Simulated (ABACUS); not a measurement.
# Band-structure run of MnSe (part 1 of 2)

- system: MnSe (Fm-3m, 2 atoms in the cell)
- method: Kohn-Sham DFT of a periodic cell, LDA, PseudoDojo NC SR 0.4.1 LDA standard, spin-polarised (ABACUS 3.10.1)

The structure derives from a Materials Project entry.

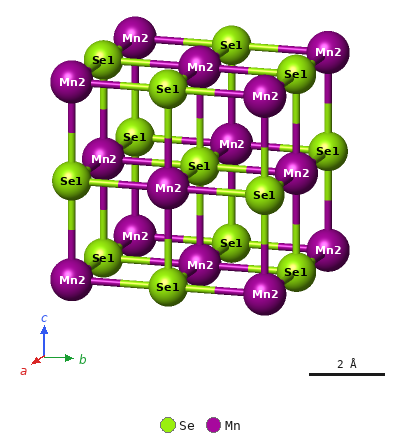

*The structure as given in the input (ball-and-stick view of the cell 4 times as large as that of the calculation, set on its symmetry axes, seen slightly off an axis; atoms are numbered from 1 in the order of the input).*

Input file
```python
"""ABACUS run from a structure file: ASE reads it, the script writes STRU, KPT and INPUT."""
import re
import subprocess
from ase.io import read
from ase.units import Bohr

atoms = read("MnSe.xyz")
atoms = atoms[(-atoms.numbers).argsort(kind="stable")]  # ABACUS lists atoms element by element
pseudo = {'Se': 'Se.upf', 'Mn': 'Mn.upf'}
orbital = {}
magmoms = [0.0, 4.0]
kmesh = [6, 6, 6]
params = {
    'suffix': 'MnSe',
    'calculation': 'scf',
    'basis_type': 'pw',
    'pseudo_dir': './',
    'symmetry': 1,
    'dft_functional': 'pz',
    'ecutwfc': 97,
    'pseudo_rcut': 10,
    'nspin': 2,
    'nbands': 28,
    'ks_solver': 'dav',
    'smearing_method': 'fd',
    'smearing_sigma': 0.00367493,
    'scf_thr': 1e-08,
    'scf_nmax': 100,
    'mixing_type': 'broyden',
    'mixing_beta': 0.4,
    'cal_force': 1,
    'cal_stress': 1,
    'out_chg': 1,
    'kpar': 4,
}

symbols = atoms.get_chemical_symbols()
elements = list(dict.fromkeys(symbols))
lines = ["ATOMIC_SPECIES"] + [f"{e} {atoms.get_masses()[symbols.index(e)]:.4f} {pseudo[e]}" for e in elements]
if orbital:
    lines += ["", "NUMERICAL_ORBITAL"] + [orbital[e] for e in elements]
lines += ["", "LATTICE_CONSTANT", f"{1 / Bohr:.10f}", "", "LATTICE_VECTORS"]
lines += [" ".join(f"{x:.10f}" for x in v) for v in atoms.cell]
lines += ["", "ATOMIC_POSITIONS", "Direct"]
for e in elements:
    lines += ["", e, "0.0", str(symbols.count(e))]
    for i, p in enumerate(atoms.get_scaled_positions(wrap=False)):
        if symbols[i] == e:
            mag = "" if magmoms is None else " mag " + " ".join(str(x) for x in (magmoms[i] if isinstance(magmoms[i], list) else [magmoms[i]]))
            lines.append(" ".join(f"{x:.10f}" for x in p) + " 1 1 1" + mag)
open("STRU", "w").write("\n".join(lines) + "\n")
open("KPT", "w").write("K_POINTS\n0\nGamma\n%d %d %d 0 0 0\n" % tuple(kmesh))
open("INPUT", "w").write("INPUT_PARAMETERS\n" + "".join(f"{k:<20s}{v}\n" for k, v in params.items()))

done = subprocess.run(['mpirun', '-np', '4', 'abacus'])
if done.returncode:
    raise SystemExit(done.returncode)
log = open("OUT.MnSe/running_scf.log").read()
print("final energy (eV):", re.findall(r"FINAL_ETOT_IS (\S+)", log))
```

File MnSe.xyz
```
2
Lattice="0.0000000000 2.7342916492 2.7342916492 2.7342916492 0.0000000000 2.7342916492 2.7342916492 2.7342916492 0.0000000000" Properties=species:S:1:pos:R:3 pbc="T T T"
Se     2.7342916492      2.7342916492      2.7342916492
Mn     0.0000000000      0.0000000000      0.0000000000
```

File INPUT
```
INPUT_PARAMETERS
suffix              MnSe
calculation         scf
basis_type          pw
pseudo_dir          ./
symmetry            1
dft_functional      pz
ecutwfc             97
pseudo_rcut         10
nspin               2
nbands              28
ks_solver           dav
smearing_method     fd
smearing_sigma      0.00367493
scf_thr             1e-08
scf_nmax            100
mixing_type         broyden
mixing_beta         0.4
cal_force           1
cal_stress          1
out_chg             1
kpar                4
```

File STRU
```
ATOMIC_SPECIES
Se 78.9710 Se.upf
Mn 54.9380 Mn.upf

LATTICE_CONSTANT
1.8897261258

LATTICE_VECTORS
0.0000000000 2.7342916492 2.7342916492
2.7342916492 0.0000000000 2.7342916492
2.7342916492 2.7342916492 0.0000000000

ATOMIC_POSITIONS
Direct

Se
0.0
1
0.5000000000 0.5000000000 0.5000000000 1 1 1 mag 0.0

Mn
0.0
1
0.0000000000 0.0000000000 -0.0000000000 1 1 1 mag 4.0
```

File KPT
```
K_POINTS
0
Gamma
6 6 6 0 0 0
```

Machine: 4 threads of Intel Xeon (Emerald Rapids), 16 GiB of memory available, shared host.

Command:
```bash
OMP_NUM_THREADS=1 python run_abacus.py > log
```

Log
```
ABACUS v3.10.1

               Atomic-orbital Based Ab-initio Computation at UStc

 ------------------------------------------------------------------------------------

 READING GENERAL INFORMATION
                           global_out_dir = OUT.MnSe/
                           global_in_card = INPUT
                               pseudo_dir = ./
                              orbital_dir =
                                    DSIZE = 4
                                    GSIZE = 1

 READING UNITCELL INFORMATION
                                    ntype = 2
                  lattice constant (Bohr) = 1.88973
              lattice constant (Angstrom) = 1

 READING ATOM TYPE 1
                               atom label = Se
                      L=0, number of zeta = 1
                      L=1, number of zeta = 1
                      L=2, number of zeta = 1
             number of atom for this type = 1
               magnetization of element 1 = 0

 READING ATOM TYPE 2
                               atom label = Mn
                      L=0, number of zeta = 1
                      L=1, number of zeta = 1
                      L=2, number of zeta = 1
             number of atom for this type = 1
               magnetization of element 2 = 4

                        TOTAL ATOM NUMBER = 2
DIRECT COORDINATES
    atom                   x                   y                   z     mag                  vx                  vy                  vz
taud_Se1            0.5000000000        0.5000000000        0.5000000000  0.0000        0.0000000000        0.0000000000        0.0000000000
taud_Mn1            0.0000000000        0.0000000000        0.0000000000  4.0000        0.0000000000        0.0000000000        0.0000000000

                          Volume (Bohr^3) = 275.906
                             Volume (A^3) = 40.885

 Lattice vectors: (Cartesian coordinate: in unit of a_0)
                   +0            +2.73429            +2.73429
             +2.73429                  +0            +2.73429
             +2.73429            +2.73429                  +0
 Reciprocal vectors: (Cartesian coordinate: in unit of 2 pi/a_0)
            -0.182863           +0.182863           +0.182863
            +0.182863           -0.182863           +0.182863
            +0.182863           +0.182863           -0.182863
 The esolver type has been set to : ksdft_pw

                PAO radial cut off (Bohr) = 10

 Read in pseudopotential file is Se.upf
                     pseudopotential type = NC
          exchange-correlation functional = SLAPWNOGXNOGC
                 nonlocal core correction = 1
                        valence electrons = 16
                                     lmax = 2
                           number of zeta = 3
                     number of projectors = 6
                           L of projector = 0
                           L of projector = 0
                           L of projector = 1
                           L of projector = 1
                           L of projector = 2
                           L of projector = 2
 XC functional updated to : pz
          exchange-correlation functional = PZ
                PAO radial cut off (Bohr) = 10

 Read in pseudopotential file is Mn.upf
                     pseudopotential type = NC
          exchange-correlation functional = SLA PW NOGXNOGC
                 nonlocal core correction = 1
                        valence electrons = 15
                                     lmax = 2
                           number of zeta = 4
                     number of projectors = 6
                           L of projector = 0
                           L of projector = 0
                           L of projector = 1
                           L of projector = 1
                           L of projector = 2
                           L of projector = 2
 XC functional updated to : pz
          exchange-correlation functional = PZ
     initial pseudo atomic orbital number = 19
 The readin total magnetization is 4

 SETUP THE ELECTRONS NUMBER
            electron number of element Se = 16
      total electron number of element Se = 16
            electron number of element Mn = 15
      total electron number of element Mn = 15
            AUTOSET number of electrons:  = 31
                           occupied bands = 16
                                   NBANDS = 28
                                   NLOCAL = 18

%%%%%%%%%%%%%%%%%%%%%%%%%%%%%%%%%%%%%%%%%%%%%%%%%%%%%%%%%%%%%%%%%%%%%%%%%%%%%%%%%%%%%%%%%%%%%%%%%%%%%%%%%%
 Warning: the number of valence electrons in pseudopotential > 6 for Se: [Ar] 3d10 4s2 4p4
 Warning: the number of valence electrons in pseudopotential > 7 for Mn: [Ar] 3d5 4s2
 Pseudopotentials with additional electrons can yield (more) accurate outcomes, but may be less efficient.
 If you're confident that your chosen pseudopotential is appropriate, you can safely ignore this warning.
%%%%%%%%%%%%%%%%%%%%%%%%%%%%%%%%%%%%%%%%%%%%%%%%%%%%%%%%%%%%%%%%%%%%%%%%%%%%%%%%%%%%%%%%%%%%%%%%%%%%%%%%%%

 SETUP THE PLANE WAVE BASIS
 energy cutoff for charge/potential (unit:Ry) = 388
            fft grid for charge/potential = [ 45, 45, 45 ]
                        fft grid division = [ 1, 1, 1 ]
        big fft grid for charge/potential = [ 45, 45, 45 ]
                                     nbxx = 91125
                                     nrxx = 91125

 SETUP PLANE WAVES FOR CHARGE/POTENTIAL
                    number of plane waves = 35629
                         number of sticks = 1417

 PARALLEL PW FOR CHARGE/POTENTIAL
     PROC   COLUMNS(POT)             PW
        1           1417          35629
 --------------- sum -------------------
        1           1417          35629
                            number of |g| = 352
                                  max |g| = 35.0438
                                  min |g| = 0

----------- Double Check Mixing Parameters Begin ------------
mixing_type: broyden
mixing_beta: 0.4
mixing_gg0: 1
mixing_gg0_min: 0.1
mixing_beta_mag: 1.6
mixing_gg0_mag: 0
mixing_ndim: 8
----------- Double Check Mixing Parameters End ------------

 LATTICE VECTORS: (CARTESIAN COORDINATE: IN UNIT OF A0)
                   +0            +2.73429            +2.73429
             +2.73429                  +0            +2.73429
             +2.73429            +2.73429                  +0
                       right hand lattice = 1
                                   NORM_A = 3.86687
                                   NORM_B = 3.86687
                                   NORM_C = 3.86687
                           ALPHA (DEGREE) = 60
                           BETA  (DEGREE) = 60
                           GAMMA (DEGREE) = 60

 The lattice vectors have been changed (STRU_SIMPLE.cif)

(for optimal symmetric configuration:)
                             BRAVAIS TYPE = 3
                     BRAVAIS LATTICE NAME = 03. Cubic F (face-centered)
                                    ibrav = 3
                                    IBRAV = 3
                                  BRAVAIS = FACE CENTERED CUBIC
                       LATTICE CONSTANT A = 5.46858
Original cell was already a primitive cell.
                        ROTATION MATRICES = 48
              PURE POINT GROUP OPERATIONS = 48
                   SPACE GROUP OPERATIONS = 48
                              POINT GROUP = O_h
               POINT GROUP IN SPACE GROUP = O_h

 SETUP K-POINTS
                                    nspin = 2
                   Input type of k points = Monkhorst-Pack(Gamma)
                                   nkstot = 216
                       right hand lattice = 1
(for reciprocal lattice: )
                             BRAVAIS TYPE = 2
                     BRAVAIS LATTICE NAME = 02. Cubic I (body-centered)
                                    ibrav = 2
                       right hand lattice = 1
(for k-lattice: )
                             BRAVAIS TYPE = 2
                     BRAVAIS LATTICE NAME = 02. Cubic I (body-centered)
                                    ibrav = 2
                       right hand lattice = 1
                        ROTATION MATRICES = 48
                               nkstot_ibz = 16
K-POINTS REDUCTION ACCORDING TO SYMMETRY
     IBZ    DIRECT_X    DIRECT_Y    DIRECT_Z  WEIGHT  ibz2bz
       1  0.00000000  0.00000000  0.00000000  0.0046       0
       2  0.16666667  0.16666667  0.16666667  0.0370       1
       3  0.33333333  0.33333333  0.33333333  0.0370       2
       4  0.50000000  0.50000000  0.50000000  0.0185       3
       5  0.16666667  0.16666667  0.00000000  0.0278       7
       6  0.33333333  0.33333333  0.16666667  0.1111       8
       7  0.50000000  0.50000000  0.33333333  0.1111       9
       8  0.50000000  0.33333333  0.33333333  0.1111      10
       9  0.33333333  0.16666667  0.16666667  0.0556      11
      10  0.33333333  0.33333333  0.00000000  0.0278      14
      11  0.50000000  0.50000000  0.16666667  0.1111      15
      12 -0.33333333  0.33333333  0.33333333  0.0556      16
      13  0.50000000  0.50000000  0.00000000  0.0139      21
      14  0.50000000  0.33333333  0.16666667  0.1111      51
      15  0.50000000  0.33333333 -0.33333333  0.1111      52
      16  0.50000000  0.33333333 -0.16666667  0.0556      58

                               nkstot now = 16
[... K-POINTS DIRECT COORDINATES: 16 rows ...]

           k-point number in this process = 4
       minimum distributed K point number = 4
[... stars of the k points ...]
                             nks(nspin=2) = 8
                          nkstot(nspin=2) = 32

[... K-POINTS CARTESIAN COORDINATES: 8 rows ...]

[... K-POINTS DIRECT COORDINATES: 8 rows ...]

 SETUP PLANE WAVES FOR WAVE FUNCTIONS
     energy cutoff for wavefunc (unit:Ry) = 97
              fft grid for wave functions = [ 45, 45, 45 ]
                    number of plane waves = 5161
                         number of sticks = 397

 PARALLEL PW FOR WAVE FUNCTIONS
     PROC   COLUMNS(POT)             PW
        1            397           5161
 --------------- sum -------------------
        1            397           5161

 SETUP NONLOCAL PSEUDOPOTENTIALS IN PLANE WAVE BASIS
 Se non-local projectors:
 projector 1 L=0
 projector 2 L=0
 projector 3 L=1
 projector 4 L=1
 projector 5 L=2
 projector 6 L=2
 Mn non-local projectors:
 projector 1 L=0
 projector 2 L=0
 projector 3 L=1
 projector 4 L=1
 projector 5 L=2
 projector 6 L=2
      TOTAL NUMBER OF NONLOCAL PROJECTORS = 36

 Init Non-Local PseudoPotential table :
 Init Non-Local-Pseudopotential done.

                                     npwx = 4477

 Make real space PAO into reciprocal space.
       max mesh points in Pseudopotential = 1001
     dq(describe PAO in reciprocal space) = 0.01
                                    max q = 1186

 number of pseudo atomic orbitals for Se is 3
WARNING: norm of atomic wavefunction # 3 of atomic type Se is 0.999992, renormalized

 number of pseudo atomic orbitals for Mn is 4
WARNING: norm of atomic wavefunction # 4 of atomic type Mn is 0.999895, renormalized

 -------------------------------------------
 SELF-CONSISTENT
 -------------------------------------------
                                 init_chg = atomic

 PW ALGORITHM --------------- ION=   1  ELEC=   1--------------------------------

 Notice: Threshold on eigenvalues was too large.
 hsover_error=0.31 > DRHO=0.0647335
 Origin diag ethr = 0.01
 New diag ethr = 0.000208818
          total magnetism (Bohr mag/cell) = 4.38569
       absolute magnetism (Bohr mag/cell) = 4.38569
                        nelec for spin up = 17.6928
                      nelec for spin down = 13.3072

 Density error is 0.0649515912983
                          Error Threshold = 0.000208817617952
----------------------------------------------------------
     Energy           Rydberg                 eV
----------------------------------------------------------
 E_KohnSham     -459.9140687953      -6257.4519259807
 E_Harris       -457.4344577334      -6223.7150867137
 E_Fermi        0.7483636438         10.1820097314
----------------------------------------------------------

 PW ALGORITHM --------------- ION=   1  ELEC=   2--------------------------------
          total magnetism (Bohr mag/cell) = 4.67290851211
       absolute magnetism (Bohr mag/cell) = 4.67294820719
                        nelec for spin up = 17.8364542561
                      nelec for spin down = 13.1635457439

 Density error is 0.0311765055129
                          Error Threshold = 0.000209521262253
----------------------------------------------------------
     Energy           Rydberg                 eV
----------------------------------------------------------
 E_KohnSham     -459.9300675736      -6257.6696005264
 E_Harris       -460.5201382613      -6265.6979241018
 E_Fermi        0.8104984845         11.0273976100
----------------------------------------------------------

 PW ALGORITHM --------------- ION=   1  ELEC=   3--------------------------------
          total magnetism (Bohr mag/cell) = 4.56642599642
       absolute magnetism (Bohr mag/cell) = 4.56645116909
                        nelec for spin up = 17.7832129982
                      nelec for spin down = 13.2167870018

 Density error is 0.00207197924918
                          Error Threshold = 0.000100569372622
----------------------------------------------------------
     Energy           Rydberg                 eV
----------------------------------------------------------
 E_KohnSham     -459.9324829254      -6257.7024630732
 E_Harris       -459.7282450777      -6254.9236645968
 E_Fermi        0.7971334615         10.8455571428
----------------------------------------------------------
```
